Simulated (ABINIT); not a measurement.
# A GW chain in ABINIT: SnS2 (I-42d), part 3 of 3

Wanted: ground state, empty states, screening and self-energy for SnS2 (I-42d).

ABINIT 10.8.3; PBEsol and many-body steps on it, plane waves. Known limits of the many-body steps: not at the basis limit; no spin-orbit coupling; coarse k mesh.

So far. Step 4 (Empty states on the mesh, 2×2×2 mesh, 715 bands): On this mesh the gap is 1.853 eV. Step 5 (Screening, 2×2×2 mesh, 459 bands, screening to 157 eV): Local fields lower ε∞ by 23 %. On a Γ-centred mesh this coarse the value itself is usually too large, while a short band sum pulls it down.

## 6. Self-energy, 2×2×2 mesh, 459 bands, screening to 157 eV

The self-energy is evaluated for the states that the input lists, and the levels follow from it, in one-shot runs by the linearised quasiparticle equation.

This step: G0W0 on PBEsol, plane waves, norm-conserving pseudopotentials.

File run.abi:

```
acell 3*1.0 Angstrom
rprim 
  -2.963248524800 2.963248524800 4.911119357700
  2.963248524800 -2.963248524800 4.911119357700
  2.963248524800 2.963248524800 -4.911119357700
ntypat 2
znucl 50 16
natom 6
typat 1 1 2 2 2 2
xred 
  0.750000000000 0.250000000000 0.500000000000
  0.000000000000 0.000000000000 0.000000000000
  0.875000000000 0.880262000000 0.505262000000
  0.119738000000 0.625000000000 0.994738000000
  0.375000000000 0.369738000000 0.494738000000
  0.630262000000 0.125000000000 0.005262000000
pp_dirpath "pseudos"
pseudos "Sn.upf, S.upf"
ecut 38
ngkpt 2 2 2
nshiftk 1
shiftk 0 0 0
kptopt 1
chksymbreak 0
istwfk *1
occopt 1
irdwfk 1
optdriver 4
nband 459
gwcalctyp 0
ecutsigx 38
symsigma 1
nkptgw 4
kptgw 
  0.0000000000 0.0000000000 0.0000000000
  0.5000000000 0.0000000000 0.0000000000
  0.5000000000 0.5000000000 0.0000000000
  0.5000000000 0.5000000000 0.5000000000
bdgw 
  32 36
  33 36
  33 36
  33 36
ecuteps 5.77
irdscr 1
ppmodel 1
indata_prefix "in"
outdata_prefix "out"
tmpdata_prefix "tmp"
```

Launch:

```
> OMP_NUM_THREADS=1 mpirun -n 4 abinit run.abi > log
```

Numbers of over 12 decimals in the logs are rounded to 6 here.

Log:

```text
.Version 10.8.3 of ABINIT. v10.8.2 released Aug 2026.

 Symmetries : space group I-4 2 d (#122); Bravais tI (body-center tetrag.)
[... echo of the input left out ...]
== DATASET  1 ==================================================================
-   mpi_nproc: 4, omp_nthreads: 1 (-1 if OMP is not activated)

--- !DatasetInfo
iteration_state: {dtset: 1, }
dimensions: {natom: 6, nkpt: 4, mband: 459, nsppol: 1, nspinor: 1, nspden: 1, mpw: 13036, }
cutoff_energies: {ecut:  38.0, pawecutdg:  -1.0, }
electrons: {nelect:   6.80000000E+01, charge:   0.00000000E+00, occopt:   1.00000000E+00, tsmear:   1.00000000E-02, }

 SIGMA: Calculation of the GW corrections

 Based on a program developped by R.W. Godby, V. Olevano, G. Onida, and L. Reining.
 Incorporated in ABINIT by V. Olevano, G.-M. Rignanese, and M. Torrent.
.Using double precision arithmetic ; gwpc =  8

[... cell and pseudopotentials left out ...]
--------------------------------------------------------------------------------

 ==== K-mesh for the wavefunctions ====
 Number of points in the irreducible wedge :     4
[... list of points left out ...]
 Together with  8 symmetry operations and time-reversal symmetry
 yields     8 points in the full Brillouin Zone.

 ==== Q-mesh for screening function ====
 Number of points in the irreducible wedge :     4
[... list of points left out ...]
 Together with  8 symmetry operations and time-reversal symmetry
 yields     8 points in the full Brillouin Zone.

 vcoul_init : cutoff-mode = AUXILIARY_FUNCTION
 q-points for optical limit:   1
     1)      0.000010    0.000020    0.000030
 setmesh: FFT mesh size selected  =   120x  120x  120
          total number of points  =      1728000

 Number of electrons calculated from density =   68.0000; Expected =   68.0000
 average of density, n =  0.058417
 r_s =    1.5988
 omega_plasma =   23.3144 [eV]

 === KS Band Gaps ===
  >>>> For spin  1
   Minimum direct gap =   1.8527 [eV], located at k-point      :   0.0000  0.0000  0.0000
   Fundamental gap    =   1.8527 [eV], Top of valence bands at :   0.0000  0.0000  0.0000
                                       Bottom of conduction at :   0.0000  0.0000  0.0000
 SIGMA fundamental parameters:
 PLASMON POLE MODEL  1
 number of plane-waves for SigmaX                13029
 number of plane-waves for SigmaC and W            767
 number of plane-waves for wavefunctions         13029
 number of bands                                   459
 number of independent spin polarizations            1
 number of spinorial components                      1
 number of k-points in IBZ                           4
 number of q-points in IBZ                           4
 number of symmetry operations                       8
 number of k-points in BZ                            8
 number of q-points in BZ                            8
 number of frequencies for dSigma/dE                 9
 frequency step for dSigma/dE [eV]                0.25
 number of omega for Sigma on real axis              0
 max omega for Sigma on real axis  [eV]           0.00
 zcut for avoiding poles [eV]                     0.10

 EPSILON^-1 parameters (SCR file):
 dimension of the eps^-1 matrix on file            767
 dimension of the eps^-1 matrix used               767
 number of plane-waves for wavefunctions         13029
 number of bands                                   459
 number of q-points in IBZ                           4
 number of frequencies                               2
 number of real frequencies                          1
 number of imag frequencies                          1

 matrix elements of self-energy operator (all in [eV])

 Perturbative Calculation

--- !SelfEnergy_ee
iteration_state: {dtset: 1, }
kpoint     : [   0.000,    0.000,    0.000, ]
spin       : 1
KS_gap     :    1.853
QP_gap     :    3.094
Delta_QP_KS:    1.241
data: !SigmaeeData |
     Band     E0 <VxcDFT>   SigX SigC(E0)      Z dSigC/dE  Sig(E)    E-E0       E
       32   2.038 -13.021 -15.536   1.687   0.775  -0.290 -13.663  -0.642   1.396
       33   2.038 -13.021 -15.536   1.687   0.775  -0.290 -13.663  -0.642   1.396
       34   2.303 -13.182 -15.762   1.748   0.774  -0.292 -13.826  -0.644   1.658
       35   4.155 -11.901  -7.897  -3.256   0.798  -0.254 -11.304   0.596   4.752
       36   5.327 -12.271  -7.908  -3.437   0.800  -0.250 -11.530   0.741   6.068

--- !SelfEnergy_ee
iteration_state: {dtset: 1, }
kpoint     : [   0.500,    0.000,    0.000, ]
spin       : 1
KS_gap     :    3.007
QP_gap     :    4.476
Delta_QP_KS:    1.470
data: !SigmaeeData |
     Band     E0 <VxcDFT>   SigX SigC(E0)      Z dSigC/dE  Sig(E)    E-E0       E
       33   1.842 -12.495 -15.430   2.003   0.772  -0.295 -13.215  -0.720   1.122
       34   2.086 -12.557 -15.384   1.909   0.773  -0.293 -13.267  -0.710   1.376
       35   5.093 -13.422  -9.002  -3.458   0.790  -0.266 -12.662   0.760   5.853
       36   5.324 -13.136  -8.595  -3.527   0.795  -0.258 -12.329   0.807   6.131

--- !SelfEnergy_ee
iteration_state: {dtset: 1, }
kpoint     : [   0.500,    0.500,    0.000, ]
spin       : 1
KS_gap     :    2.652
QP_gap     :    4.086
Delta_QP_KS:    1.435
data: !SigmaeeData |
     Band     E0 <VxcDFT>   SigX SigC(E0)      Z dSigC/dE  Sig(E)    E-E0       E
       33   2.128 -12.732 -15.594   1.942   0.773  -0.294 -13.443  -0.711   1.417
       34   2.128 -12.732 -15.594   1.942   0.773  -0.294 -13.443  -0.711   1.417
       35   4.780 -12.668  -8.442  -3.319   0.798  -0.253 -11.945   0.724   5.504
       36   4.780 -12.668  -8.442  -3.319   0.798  -0.253 -11.945   0.724   5.504

--- !SelfEnergy_ee
iteration_state: {dtset: 1, }
kpoint     : [   0.500,    0.500,    0.500, ]
spin       : 1
KS_gap     :    2.987
QP_gap     :    4.517
Delta_QP_KS:    1.530
data: !SigmaeeData |
     Band     E0 <VxcDFT>   SigX SigC(E0)      Z dSigC/dE  Sig(E)    E-E0       E
       33   1.939 -12.427 -15.435   2.049   0.773  -0.294 -13.169  -0.741   1.197
       34   1.939 -12.427 -15.435   2.049   0.773  -0.294 -13.169  -0.741   1.197
       35   4.926 -12.828  -8.468  -3.373   0.799  -0.251 -12.039   0.789   5.714
       36   4.926 -12.828  -8.468  -3.373   0.799  -0.251 -12.039   0.789   5.714

 New Fermi energy :        1.180835E-01 Ha ,    3.213215E+00 eV

 === QP Band Gaps ===
  >>>> For spin  1
   Minimum direct gap =   3.0935 [eV], located at k-point      :   0.0000  0.0000  0.0000
   Fundamental gap    =   3.0935 [eV], Top of valence bands at :   0.0000  0.0000  0.0000
                                       Bottom of conduction at :   0.0000  0.0000  0.0000

== END DATASET(S) ==============================================================
================================================================================

 -outvars: echo values of variables after computation  --------
           etotal      0.0000000000E+00
            nband         459
             nkpt           4
          spgroup         122
 [... the other variables as echoed above ...]

 Calculation completed.
```

Run time: 5.7 min. Hardware: 4 MPI ranks of Arm Neoverse V1, shared host; peak memory 12 GiB; 23 min of CPU time.

This step gave:

```
G0W0 gap on the mesh                         : 3.094 eV
starting gap on the mesh                     : 1.853 eV
k of the valence top                         : 0, 0, 0
k of the conduction bottom                   : 0, 0, 0
Z at the valence top                         : 0.774
Z at the conduction bottom                   : 0.798
least direct G0W0 gap on the computed points : 3.094 eV
```

The gap on the mesh goes from 1.85 eV to 3.09 eV, a correction of +1.24 eV.

Limits: finite bands, cutoff and mesh; no spin-orbit coupling; coarse k mesh. v1 is the top filled band, c1 the lowest empty one. The levels before and after the correction (eV, zero at the valence-band top of each column):

```csv
,conduction bottom,valence top
Kohn-Sham,1.85,0.00
G0W0,3.09,0.00
```

```csv
,level,energy (eV)
Kohn-Sham,Γ v3-v2,-0.264
Kohn-Sham,Γ v1,0.000
Kohn-Sham,Γ c1,1.853
Kohn-Sham,Γ c2,3.024
G0W0,Γ v3-v2,-0.262
G0W0,Γ v1,0.000
G0W0,Γ c1,3.094
G0W0,Γ c2,4.410
```

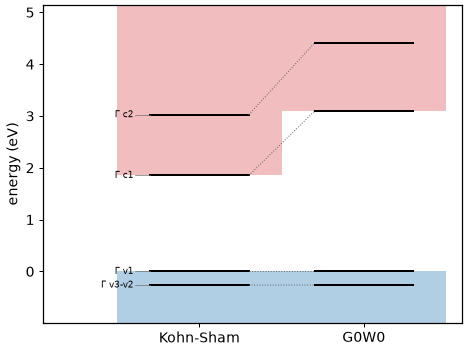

Levels before and after the correction. Shaded: valence and conduction bands.

## 7. Where the time went

Times are wall times on 4 MPI ranks of Arm Neoverse V1, shared host, good to a factor of about two.

```csv
step,time,share,memory (GiB)
ground state,2.3 min,5 %,0.78
bands along the symmetry lines,2.4 min,6 %,0.76
empty states on the mesh,20 min,46 %,1.4
screening,13 min,30 %,14
self-energy,5.7 min,13 %,12
```

## 8. Results

| Quantity | Value |
| --- | --- |
| PBEsol gap | 1.85 eV, direct |
| G0W0 gap on the mesh | 3.09 eV |
| GW settings | 2×2×2 mesh, 459 bands, screening to 157 eV, Godby-Needs plasmon pole |
| known limits | not at the basis limit; no spin-orbit coupling; coarse k mesh |

What this shows: G0W0 moves the gap on the mesh from 1.85 eV to 3.09 eV (+1.24 eV), with Z of 0.77 and 0.80 at the edges. Local fields lower the RPA ε∞ on this mesh from 7.81 to 6.03; a Γ-centred mesh this coarse tends to raise both, most where the direct gap is narrow, while a short band sum lowers them. The dearest step here is «empty states on the mesh». Bands and cutoff are finite, so the gap is not at the basis limit. The miss can reach some tenths of an eV and take either sign; the mesh is an error of its own. The 2×2×2 mesh is coarse for this cell, which bears on the long-range parts of exchange and screening. The many-body steps are scalar-relativistic: spin-orbit coupling is not in them.

[Paths, hosts, dates, memory and timing lines, banners, echoed tables and standing remarks are left out of the program output.]

[Logs are printed without paths, hosts, clocks, repeated set-up lines and the standing remarks that a program may print on its own settings, such as how far it seeks lower states.]

[Runs of the session that timed out or met a known fault of the program may be left out.]

[Hosts, paths, dates, database ids (printed as entryN), source tags and the programs' standing remarks are cut or masked in the printed files.]

[G0W0 gaps are taken among the corrected bands and points alone; a level outside them can change the order at an edge.]

[Where the unnamed code stands beside ABINIT at settings called matched, ABINIT's density can come from a denser mesh and the files from another edition; pairs whose starting gaps differed by over 0.03 eV were left out, so agreement reads better than it is.]
